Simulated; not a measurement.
# LiSb7: what a guessed cell relaxes into, part 3 of 4

The task: take a trial cell of LiSb7 to zero force and stress.

DFT PBE, scalar-relativistic, plane waves, PAW. Earlier steps stand in the parts before.

## (4) Final relaxation

The end of the coarse run is made exact in the group found at a tolerance of 0.06 Å and reduced to its primitive cell.

input.yaml

```yaml
crystal:
  lattice:
    - [6.7082184061, 0.0, 0.0]
    - [-3.354109203, 5.8094875538, 0.0]
    - [0.0, 0.0, 5.526239562]
  atoms:
    - { symbol: Li, position: [0.0, 0.0, 0.0] }
    - { symbol: Sb, position: [0.4992859476, 0.9985718953, 0.0] }
    - { symbol: Sb, position: [0.4992859476, 0.5007140524, 0.0] }
    - { symbol: Sb, position: [0.0014281047, 0.5007140524, 0.0] }
    - { symbol: Sb, position: [0.3546451195, 0.1773225598, 0.5] }
    - { symbol: Sb, position: [0.8226774402, 0.1773225598, 0.5] }
    - { symbol: Sb, position: [0.8226774402, 0.6453548805, 0.5] }
    - { symbol: Sb, position: [0.3333333333, 0.6666666667, 0.5] }
basis:
  ecutwfc: 420
kpoints:
  mp_grid: { grid: [9, 9, 8] }
hamiltonian:
  xc: pbe
scf:
  occupations: { method: gaussian, width: 0.1 }
output:
  forces: true
  stress: true
  eigenvalues: true
relax:
  adjacent_minimum: "off"
  f_tol: 0.01
  max_steps: 80
  cell: { stress_tol: 0.05 }
```

Started as:

```bash
$ dft run input.yaml --threads 1 --pin off --max-ram 2560MiB --backend cpu --events-out ev --progress --plain --runs-dir out
```

The program printed:

```text
Warning: RAYON_NUM_THREADS=1 ignored (pool sized by the plan → 1); use --threads N
Engine: dft, x86_64-unknown-linux-gnu
Pseudopotentials: kind: paw
Pseudopotential: Li, paw, valence charge 3, recommended cutoff 420 eV (normal), Li.paw
Pseudopotential: Sb, paw, valence charge 15, recommended cutoff 420 eV (normal), Sb.paw
Functional definition: PBE
  parameter kappa = 0.804
  parameter beta = 0.06672455060314922
  exchange = pbe_x(kappa = kappa, mu = beta*pi^2/3)
  correlation = pbe_c(beta = beta)
Crystal: 8 atoms, lattice volume = 215.365 Å³
Basis set: ecut = 420 eV, 4255 PW (Γ), exchange–correlation on 90×90×80 points (8 copies of the dense FFT grid, shifted against one another)
Bands: 65, of which v1, the nominal top of the filled ones, is band 54 counted from 1 (53 counted from 0)
Symmetry: 12 space group operations
Space group: P-6m2 (ITA 187), of the structure as read, at distance tolerance 6.0e-5 Å
k-points: 60 of 648 (time reversal used)
Non-local potential: Li, projectors of the file, l = 0: 3, l = 1: 2, l = 2: 1
Non-local potential: Sb, projectors of the file, l = 0: 2, l = 1: 2, l = 2: 2, l = 3: 2
PAW form: soft (Blöchl's): semilocal exchange-correlation on the pseudo side does not see the compensation charge
PAW one-centre angular grid: Li, 110 points (default); XC on 64 Gauss nodes
PAW one-centre angular grid: Sb, 590 points (default); XC on 64 Gauss nodes
Initial density: superposition of atomic densities (neutral atoms: chi_scale 0, normalization atom), corrected by the library's trained network
Initial wavefunctions: pseudopotential atomic-orbital guess
Functional: x = pbe(κ = 0.804, μ = 0.2195149727645171), c = pbe(β = 0.06672455060314922)
SCF iter   1: F=—  HF=-45594.983789 eV  |F-HF|=—  |Δ(HF+E_count)|=         —  Δρ=1.89e-3  dr2=1.64e-2  ethr=1.77e-3  ⟨swp⟩=8.1  Hψ=15774  notcnv=0
preconditioner: auto → Kerker (q_TF=auto, 2.432 Å⁻¹)  [metal: Δε(μ)=0.011 eV  Ē_g=7.299 eV  σ=0.100 eV  W_gap=0.06  n_scr=46 (ndim 8)  ℏωp=15.2 eV  f_vac=0.000  D(μ)=4.22/eV (n_scr^D=26)]
SCF iter   2: F=—  HF=-45594.979121 eV  |F-HF|=—  |Δ(HF+E_count)|=   4.67e-3  Δρ=1.15e-3  dr2=6.13e-3  ethr=1.52e-5  ⟨swp⟩=2.0  Hψ=7643  notcnv=0
SCF iter   3: F=—  HF=-45594.978745 eV  |F-HF|=—  |Δ(HF+E_count)|=   3.76e-4  Δρ=4.45e-4  dr2=5.52e-4  ethr=5.68e-6  ⟨swp⟩=3.0  Hψ=7025  notcnv=0
SCF iter   4: F=—  HF=-45594.978667 eV  |F-HF|=—  |Δ(HF+E_count)|=   7.79e-5  Δρ=2.16e-4  dr2=7.53e-5  ethr=5.11e-7  ⟨swp⟩=2.0  Hψ=4502  notcnv=0
SCF iter   5: F=—  HF=-45594.978583 eV  |F-HF|=—  |Δ(HF+E_count)|=   8.42e-5  Δρ=4.23e-5  dr2=6.23e-6  ethr=6.97e-8  ⟨swp⟩=2.0  Hψ=6873  notcnv=0
SCF iter   6: F=—  HF=-45594.978583 eV  |F-HF|=—  |Δ(HF+E_count)|=   1.69e-7  Δρ=3.08e-5  dr2=1.54e-6  ethr=5.77e-9  ⟨swp⟩=2.0  Hψ=4492  notcnv=0
SCF iter   7: F=—  HF=-45594.978582 eV  |F-HF|=—  |Δ(HF+E_count)|=   7.66e-7  Δρ=5.84e-6  dr2=1.16e-7  ethr=1.43e-9  ⟨swp⟩=2.0  Hψ=6870  notcnv=0
SCF iter   8: F=-45594.978582 eV  HF=-45594.978582 eV  |F-HF|=5.05e-9  |Δ(HF+E_count)|=   3.08e-8  Δρ=1.53e-6  dr2=8.42e-9  ethr=9.26e-11  ⟨swp⟩=9.1  Hψ=14582  notcnv=0
SCF 1 converged in 8 iterations: F = -45594.978582 eV  dr2 = 8.42e-9
relax step   1: F+E_penalty+E_count = -45594.97858177 eV  Δ(F+E_penalty+E_count) = +0.000e0 eV  max|allowed force component| = 3.315e-1 eV/Å  Δτ_max = 0.0000 Å  P = +0.110 GPa  Ω = 215.365 Å³  (8 SCF iters, dr2 threshold 1.00e-7 eV, accepted)
Crystal: 8 atoms, lattice volume = 214.758 Å³
Basis set: ecut = 420 eV, 4207 PW (Γ), exchange–correlation on 90×90×80 points (8 copies of the dense FFT grid, shifted against one another)
Initial density: handed on by an earlier stage of this run
Initial wavefunctions: those handed on with the density
iter 1 solved again at ethr=1.11e-5 eV; its pass at ethr=3.10e-3 eV (dr2=1.20e-2 eV) is discarded
SCF iter   1: F=—  HF=-45595.071409 eV  |F-HF|=—  |Δ(HF+E_count)|=         —  Δρ=1.97e-3  dr2=1.24e-2  ethr=1.11e-5  ⟨swp⟩=1.6  Hψ=20205  notcnv=0
preconditioner: auto → Kerker (q_TF=auto, 2.433 Å⁻¹)  [metal: Δε(μ)=0.035 eV  Ē_g=7.289 eV  σ=0.100 eV  W_gap=0.20  n_scr=46 (ndim 8)  ℏωp=15.2 eV  f_vac=0.000  D(μ)=3.72/eV (n_scr^D=20)]
SCF iter   2: F=—  HF=-45595.070433 eV  |F-HF|=—  |Δ(HF+E_count)|=   9.75e-4  Δρ=1.19e-3  dr2=6.16e-3  ethr=1.11e-5  ⟨swp⟩=1.0  Hψ=3900  notcnv=0
SCF iter   3: F=—  HF=-45595.069519 eV  |F-HF|=—  |Δ(HF+E_count)|=   9.14e-4  Δρ=2.22e-4  dr2=4.40e-4  ethr=5.70e-6  ⟨swp⟩=2.0  Hψ=4530  notcnv=0
SCF iter   4: F=—  HF=-45595.069375 eV  |F-HF|=—  |Δ(HF+E_count)|=   1.45e-4  Δρ=9.68e-5  dr2=6.14e-5  ethr=4.07e-7  ⟨swp⟩=2.0  Hψ=4576  notcnv=0
SCF iter   5: F=—  HF=-45595.069359 eV  |F-HF|=—  |Δ(HF+E_count)|=   1.54e-5  Δρ=3.23e-5  dr2=5.27e-6  ethr=5.68e-8  ⟨swp⟩=2.0  Hψ=4708  notcnv=0
SCF iter   6: F=-45595.069358 eV  HF=-45595.069358 eV  |F-HF|=3.23e-7  |Δ(HF+E_count)|=   9.47e-7  Δρ=1.07e-5  dr2=6.00e-7  ethr=7.41e-10  ⟨swp⟩=7.3  Hψ=15844  notcnv=0
SCF 2 converged in 6 iterations: F = -45595.069358 eV  dr2 = 6.00e-7
relax step   2: F+E_penalty+E_count = -45595.06935793 eV  Δ(F+E_penalty+E_count) = -9.078e-2 eV  max|allowed force component| = 2.099e-1 eV/Å  Δτ_max = 0.0716 Å  P = -0.225 GPa  Ω = 214.758 Å³  energy of the carried Pulay correction = +1.246e-4 eV  (6 SCF iters, dr2 threshold 8.00e-7 eV, accepted)
Crystal: 8 atoms, lattice volume = 206.441 Å³
Basis set: ecut = 420 eV, 4075 PW (Γ), exchange–correlation on 90×90×80 points (8 copies of the dense FFT grid, shifted against one another)
iter 1 solved again at ethr=4.83e-5 eV; its pass at ethr=3.10e-3 eV (dr2=5.22e-2 eV) is discarded
SCF iter   1: F=—  HF=-45595.102638 eV  |F-HF|=—  |Δ(HF+E_count)|=         —  Δρ=4.33e-3  dr2=5.66e-2  ethr=4.83e-5  ⟨swp⟩=2.0  Hψ=19779  notcnv=0
preconditioner: auto → Kerker (q_TF=auto, 2.449 Å⁻¹)  [metal: Δε(μ)=0.009 eV  Ē_g=7.505 eV  σ=0.100 eV  W_gap=0.05  n_scr=46 (ndim 8)  ℏωp=15.5 eV  f_vac=0.000  D(μ)=3.61/eV (n_scr^D=20)]
SCF iter   2: F=—  HF=-45595.098223 eV  |F-HF|=—  |Δ(HF+E_count)|=   4.42e-3  Δρ=2.67e-3  dr2=2.92e-2  ethr=4.83e-5  ⟨swp⟩=1.0  Hψ=3900  notcnv=0
SCF iter   3: F=—  HF=-45595.093681 eV  |F-HF|=—  |Δ(HF+E_count)|=   4.54e-3  Δρ=4.81e-4  dr2=1.71e-3  ethr=2.70e-5  ⟨swp⟩=2.0  Hψ=4552  notcnv=0
SCF iter   4: F=—  HF=-45595.093323 eV  |F-HF|=—  |Δ(HF+E_count)|=   3.58e-4  Δρ=2.08e-4  dr2=2.41e-4  ethr=1.58e-6  ⟨swp⟩=2.0  Hψ=4683  notcnv=0
SCF iter   5: F=—  HF=-45595.093215 eV  |F-HF|=—  |Δ(HF+E_count)|=   1.09e-4  Δρ=6.99e-5  dr2=2.42e-5  ethr=2.23e-7  ⟨swp⟩=2.0  Hψ=4571  notcnv=0
SCF iter   6: F=—  HF=-45595.093210 eV  |F-HF|=—  |Δ(HF+E_count)|=   4.98e-6  Δρ=2.01e-5  dr2=2.04e-6  ethr=2.24e-8  ⟨swp⟩=2.0  Hψ=5396  notcnv=0
SCF iter   7: F=-45595.093209 eV  HF=-45595.093209 eV  |F-HF|=4.96e-8  |Δ(HF+E_count)|=   4.75e-7  Δρ=5.74e-6  dr2=1.11e-7  ethr=7.41e-10  ⟨swp⟩=7.8  Hψ=17723  notcnv=0
SCF 3 converged in 7 iterations: F = -45595.093209 eV  dr2 = 1.11e-7
relax step   3: F+E_penalty+E_count = -45595.09320908 eV  Δ(F+E_penalty+E_count) = -2.385e-2 eV  max|allowed force component| = 5.020e-2 eV/Å  Δτ_max = 0.1421 Å  P = +2.098 GPa  Ω = 206.441 Å³  energy of the carried Pulay correction = +1.869e-3 eV  (7 SCF iters, dr2 threshold 8.00e-7 eV, accepted)
[... 11 lines left out ...]
relax step   4: F+E_penalty+E_count = -45595.15252456 eV  Δ(F+E_penalty+E_count) = -5.932e-2 eV  max|allowed force component| = 1.020e-1 eV/Å  Δτ_max = 0.0158 Å  P = -0.026 GPa  Ω = 214.065 Å³  energy of the carried Pulay correction = +2.674e-4 eV  (6 SCF iters, dr2 threshold 8.00e-7 eV, accepted)
[... 11 lines left out ...]
relax step   5: F+E_penalty+E_count = -45595.16650210 eV  Δ(F+E_penalty+E_count) = -1.398e-2 eV  max|allowed force component| = 1.094e-1 eV/Å  Δτ_max = 0.0743 Å  P = +0.205 GPa  Ω = 216.101 Å³  energy of the carried Pulay correction = -1.507e-4 eV  (6 SCF iters, dr2 threshold 6.50e-7 eV, accepted)
[... 10 lines left out ...]
relax step   6: F+E_penalty+E_count = -45595.17180241 eV  Δ(F+E_penalty+E_count) = -5.300e-3 eV  max|allowed force component| = 5.312e-2 eV/Å  Δτ_max = 0.0346 Å  P = +0.041 GPa  Ω = 217.429 Å³  energy of the carried Pulay correction = -4.215e-4 eV  (5 SCF iters, dr2 threshold 7.48e-7 eV, accepted)
[... 10 lines left out ...]
relax step   7: F+E_penalty+E_count = -45595.17264686 eV  Δ(F+E_penalty+E_count) = -8.444e-4 eV  max|allowed force component| = 1.414e-2 eV/Å  Δτ_max = 0.0113 Å  P = -0.060 GPa  Ω = 217.843 Å³  energy of the carried Pulay correction = -5.055e-4 eV  (5 SCF iters, dr2 threshold 1.76e-7 eV, accepted)
[... 9 lines left out ...]
relax step   8: F+E_penalty+E_count = -45595.17303219 eV  Δ(F+E_penalty+E_count) = -3.853e-4 eV  max|allowed force component| = 4.282e-3 eV/Å  Δτ_max = 0.0069 Å  P = -0.014 GPa  Ω = 217.397 Å³  energy of the carried Pulay correction = -4.149e-4 eV  (5 SCF iters, dr2 threshold 1.87e-8 eV, accepted)
Initial wavefunctions: pseudopotential atomic-orbital guess (no wavefunctions were taken with the density)
iter 1 solved again at ethr=5.91e-7 eV; its pass at ethr=3.10e-3 eV (dr2=6.38e-4 eV) is discarded
SCF iter   1: F=—  HF=-45595.173480 eV  |F-HF|=—  |Δ(HF+E_count)|=         —  Δρ=2.64e-5  dr2=1.27e-7  ethr=5.91e-7  ⟨swp⟩=3.0  Hψ=24774  notcnv=0
eigensolver tolerance schedule: the retry pair's looser diagonalisation over-reported the residual by 5033.89 of it (diagonalisation noise at 23.46 of the residual, at the tolerance the schedule requests for it); recorded, not acted on — ethr = c·dr2/N_el stays at c = 1.0e-1
preconditioner: auto → Kerker (q_TF=auto, 2.428 Å⁻¹)  [metal: Δε(μ)=0.008 eV  Ē_g=7.331 eV  σ=0.100 eV  W_gap=0.05  n_scr=46 (ndim 8)  ℏωp=15.1 eV  f_vac=0.000  D(μ)=3.20/eV (n_scr^D=20)]
SCF iter   2: F=—  HF=-45595.173418 eV  |F-HF|=—  |Δ(HF+E_count)|=   6.29e-5  Δρ=1.35e-5  dr2=3.44e-8  ethr=1.17e-10  ⟨swp⟩=3.0  Hψ=8710  notcnv=0
SCF iter   3: F=—  HF=-45595.173420 eV  |F-HF|=—  |Δ(HF+E_count)|=   2.05e-6  Δρ=1.68e-6  dr2=2.82e-9  ethr=3.18e-11  ⟨swp⟩=2.0  Hψ=7142  notcnv=0
SCF iter   4: F=—  HF=-45595.173420 eV  |F-HF|=—  |Δ(HF+E_count)|=   1.66e-8  Δρ=4.60e-7  dr2=8.38e-10  ethr=2.61e-12  ⟨swp⟩=2.0  Hψ=7129  notcnv=0
SCF iter   5: F=—  HF=-45595.173420 eV  |F-HF|=—  |Δ(HF+E_count)|=   1.19e-9  Δρ=1.26e-7  dr2=8.06e-11  ethr=1.00e-12  ⟨swp⟩=2.0  Hψ=4511  notcnv=0
SCF iter   6: F=-45595.173420 eV  HF=-45595.173420 eV  |F-HF|=1.46e-11  |Δ(HF+E_count)|=  1.46e-11  Δρ=3.53e-8  dr2=3.97e-12  ethr=1.00e-12  ⟨swp⟩=5.2  Hψ=13057  notcnv=0
SCF 9 converged in 6 iterations: F = -45595.173420 eV  dr2 = 3.97e-12
relax step   9: F+E_penalty+E_count = -45595.17341957 eV  Δ(F+E_penalty+E_count) = -3.874e-4 eV  max|allowed force component| = 4.287e-3 eV/Å  Δτ_max = 0.0000 Å  P = -0.016 GPa  Ω = 217.397 Å³  stress off target by 2.60e-2 GPa  SCF on the basis re-selected at this cell (its energy is not comparable with the rows above)  (6 SCF iters)
basis re-selected at this cell: Δ(F+E_penalty+E_count) = -3.874e-4 eV, ΔP = -0.002 GPa vs the last step (what re-selecting the basis moved, of the pressure what is left beyond the Pulay correction that the steps carried, after the strain that the cell walked since its last selection, with what the two solves' SCF thresholds leave and, on support functions, any second-order correction that the steps lacked; it is no measure of the basis error at this ecutwfc). This SCF's stress stands 2.60e-2 GPa from its target on what of the cell is left free (relax.cell.stress_tol is 5.00e-2 GPa) and its largest allowed force component is 4.29e-3 eV/Å (relax.f_tol is 1.00e-2 eV/Å): within both
SCF converged after 6 iterations
Free energy (F): -45595.173420 eV
Harris-Foulkes:  -45595.173420 eV  (|F-HF|=1.46e-11)
Internal energy: -45595.157414 eV  (E = F + TS)
E sigma→0 (E₀):  -45595.165417 eV
Entropy (-TS):   -0.016005 eV (-2.001 meV/atom)
Fermi energy:    10.055422 eV
--- Per-component energies (eV) ---
  E_band       = -1239.794358
  E_kinetic    = 1465.759867
  E_local      = -11161.845801  (includes V_loc(G=0)·N_el)
  E_nonlocal   = 2497.104156
  E_hartree    = 5054.408462
  E_xc         = -979.164056
  E_vxc        = -686.468279  (∫ρ·V_xc dr)
  E_paw        = -32042.485590  (= ΣΔE_a)
  E_vpaw       = -3463.161317  (= ΣTr[D̂ρ^β])
  E_aug_tail   = 0.000002  (compensation charges beyond the density's cutoff)
  E_ewald      = -10428.934454
  E_smearing   = -0.016005  (= −TS)
  E_closure    = -0.000000  (closes the sum)
  Σ components = -45595.173420   (vs F -45595.173420, Δ=0.00e0)
--- Forces (eV/Å), atoms counted from 1 ---
  atom   1  Li     0.00000000    -0.00000000     0.00000000
  atom   2  Sb    -0.00000000    -0.00153617     0.00000000
  atom   3  Sb    -0.00133036     0.00076808     0.00000000
  atom   4  Sb     0.00133036     0.00076808     0.00000000
  atom   5  Sb    -0.00371295    -0.00214367    -0.00000000
  atom   6  Sb     0.00371295    -0.00214367     0.00000000
  atom   7  Sb     0.00000000     0.00428734     0.00000000
  atom   8  Sb    -0.00000000    -0.00000000     0.00000000
  max |Σ_I F_I| component: 6.04e-17 eV/Å
--- Stress (GPa, compression-positive) ---
       -0.025972      -0.000000       0.000000
       -0.000000      -0.025972       0.000000
        0.000000       0.000000       0.004205
  P = ⅓ Tr σ = -0.0159 GPa (-0.159 kbar)
--- Band table (eV; the first three rows and the last of 60) ---
  k-point 0: bands = ["-37.0925", "-19.3214", "-19.3078", "-19.3078", "-19.2955", "-19.2955", "-19.2282", "-19.2199", "-19.2199", "-19.2145", "-19.1900", "-19.1845", "-19.1845", "-19.1545", "-19.1545", "-19.1521", "-19.1458", "-19.1420", "-19.1420", "-19.1395", "-19.1344", "-19.1344", "-19.1239", "-19.1214", "-19.1214", "-19.1143", "-19.1143", "-19.1018", "-19.1018", "-19.1012", "-19.1012", "-19.0938", "-19.0904", "-19.0857", "-19.0857", "-19.0607", "-2.4709", "0.1625", "1.2675", "1.2675", "1.6958", "2.0537", "2.0537", "4.6580", "4.8604", "6.1130", "6.1130", "6.9394", "7.5604", "7.5604", "8.3994", "8.3994", "8.4213", "10.0158", "10.0158", "11.1018", "11.4608", "11.4608", "11.8171", "12.0667", "13.9507", "13.9507", "14.0031", "14.8972", "14.8972"]
  k-point 1: bands = ["-37.0925", "-19.3223", "-19.3077", "-19.3077", "-19.2953", "-19.2953", "-19.2280", "-19.2199", "-19.2199", "-19.2150", "-19.1887", "-19.1850", "-19.1850", "-19.1544", "-19.1544", "-19.1533", "-19.1446", "-19.1425", "-19.1425", "-19.1378", "-19.1343", "-19.1343", "-19.1238", "-19.1220", "-19.1220", "-19.1127", "-19.1127", "-19.1026", "-19.1026", "-19.1016", "-19.1016", "-19.0951", "-19.0909", "-19.0851", "-19.0851", "-19.0606", "-2.4063", "0.0348", "1.3157", "1.3157", "1.5857", "2.0607", "2.0607", "4.6747", "5.2263", "5.8181", "5.8181", "6.6291", "7.2327", "7.2327", "8.7001", "8.8803", "8.8803", "10.3892", "10.3892", "11.1743", "11.5240", "11.5464", "11.5464", "12.6638", "13.8136", "13.8793", "13.8793", "14.9063", "14.9063"]
  k-point 2: bands = ["-37.0925", "-19.3243", "-19.3075", "-19.3075", "-19.2949", "-19.2949", "-19.2271", "-19.2200", "-19.2200", "-19.2165", "-19.1862", "-19.1862", "-19.1858", "-19.1561", "-19.1540", "-19.1540", "-19.1435", "-19.1435", "-19.1416", "-19.1343", "-19.1343", "-19.1331", "-19.1240", "-19.1228", "-19.1228", "-19.1096", "-19.1096", "-19.1052", "-19.1052", "-19.1010", "-19.1010", "-19.0996", "-19.0914", "-19.0840", "-19.0840", "-19.0605", "-2.2165", "-0.3350", "1.4487", "1.4525", "1.4525", "2.0613", "2.0613", "4.7276", "5.3118", "5.3118", "5.7652", "6.4672", "6.6760", "6.6760", "8.9907", "9.8499", "9.8499", "11.0651", "11.0651", "11.3881", "11.6303", "11.8360", "11.8360", "13.0243", "13.3491", "13.6804", "13.6804", "14.3881", "14.9199"]
  k-point 59: bands = ["-37.0925", "-19.3216", "-19.3061", "-19.3061", "-19.2883", "-19.2831", "-19.2151", "-19.2131", "-19.2084", "-19.2062", "-19.1766", "-19.1757", "-19.1708", "-19.1594", "-19.1511", "-19.1506", "-19.1481", "-19.1476", "-19.1430", "-19.1426", "-19.1397", "-19.1358", "-19.1268", "-19.1222", "-19.1188", "-19.1177", "-19.1142", "-19.1140", "-19.1100", "-19.1064", "-19.1058", "-19.1020", "-19.1009", "-19.0976", "-19.0846", "-19.0772", "-0.6889", "-0.6273", "-0.2931", "0.4761", "0.5709", "1.5652", "2.4387", "6.0945", "6.3180", "6.6679", "6.8647", "7.4455", "8.5025", "8.7870", "8.8960", "8.9641", "9.6280", "9.7194", "10.0298", "10.7408", "11.0173", "11.0654", "11.1184", "11.8038", "11.8287", "11.8679", "12.1803", "12.6871", "14.4110"]
--- Relaxed structure (8 steps of the walk, 8 accepted, 1 SCFs on fresh bases) ---
  F+E_penalty+E_count = -45595.17341957 eV   max|allowed force component| = 4.287e-3 eV/Å   (the final SCF, on the basis selected at the relaxed cell)
  cell:  # Å, volume = 217.3968 Å³
    - [6.669442697899832, -2.87007156741576e-11, 8.226383244983683e-30]
    - [-3.3347213489250604, 5.775906805480228, -1.6583091408514575e-18]
    - [-1.1364768660586148e-32, -1.5774564443586967e-18, 5.643433830872138]
  atoms:
    - { symbol: Li, position: [1.0077564078722142e-18, -1.3952738102111827e-17, 4.2757834712430583e-35] }
    - { symbol: Sb, position: [0.4881086054352379, 0.9762172108704757, 4.348461609959473e-19] }
    - { symbol: Sb, position: [0.4881086054352378, 0.5118913945647617, -2.174230804995943e-19] }
    - { symbol: Sb, position: [0.02378278912952403, 0.511891394564762, -2.1742308049635317e-19] }
    - { symbol: Sb, position: [0.30367578611906143, 0.15183789305953066, 0.49999999999999994] }
    - { symbol: Sb, position: [0.8481621069404692, 0.1518378930595307, 0.49999999999999994] }
    - { symbol: Sb, position: [0.8481621069404695, 0.6963242138809389, 0.49999999999999994] }
    - { symbol: Sb, position: [0.33333333333333326, 0.6666666666666666, 0.49999999999999994] }
```

It took 13 min on 1 thread of Intel Xeon Platinum 8259CL at 2.50GHz (Skylake/Cascade Lake), shared host; peak memory 0.94 GiB.

The steps of the relaxation:

| step | E - E(step 1) (eV/cell) | largest force component (eV/Å) | pressure (GPa) | volume (Å³) |
| --- | --- | --- | --- | --- |
| 1 | 0.0000 | 0.3315 | 0.11 | 215.36 |
| 2 | -0.0908 | 0.2099 | -0.23 | 214.76 |
| 3 | -0.1146 | 0.0502 | 2.10 | 206.44 |
| 4 | -0.1739 | 0.1020 | -0.03 | 214.07 |
| 5 | -0.1879 | 0.1094 | 0.20 | 216.10 |
| 6 | -0.1932 | 0.0531 | 0.04 | 217.43 |
| 7 | -0.1941 | 0.0141 | -0.06 | 217.84 |
| 8 | -0.1944 | 0.0043 | -0.01 | 217.40 |
| 9 | -0.1948 | 0.0043 | -0.02 | 217.40 |

Step 1 is the start. Step 9 repeats the geometry before it on a plane-wave basis chosen anew for that cell, so its energy need not be comparable with the rows above.

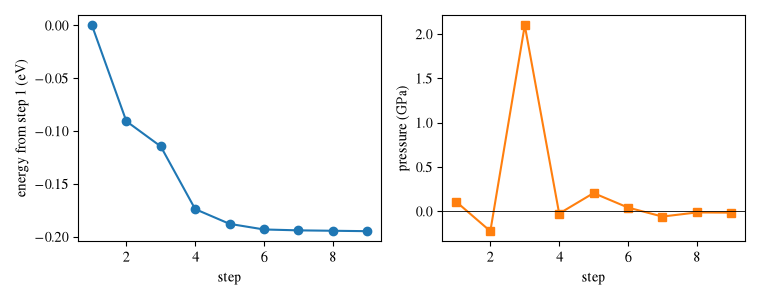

Energy and pressure along the relaxation.

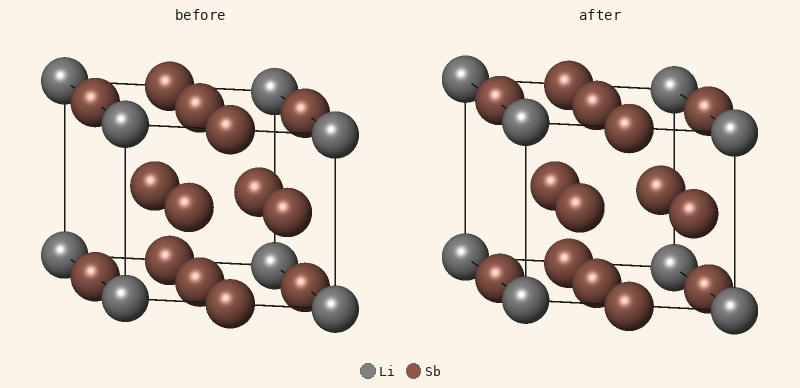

The structure before (left) and after (right) the relaxation, drawn at the same scale.

|  | before | after | change |
| --- | --- | --- | --- |
| a (Å) | 6.708 | 6.669 | -0.6 % |
| b (Å) | 6.708 | 6.669 | -0.6 % |
| c (Å) | 5.526 | 5.643 | +2.1 % |
| volume (Å³/atom) | 26.92 | 27.17 | +0.9 % |
| shortest distance (Å) | 3.140 | 3.038 | -3.2 % |
| space group (0.01 Å) | P-6m2 | P-6m2 | same |

Forces and stress were held to the start's 12 operations: a distortion of lower symmetry was not tested.

[end of part 3 of 4]
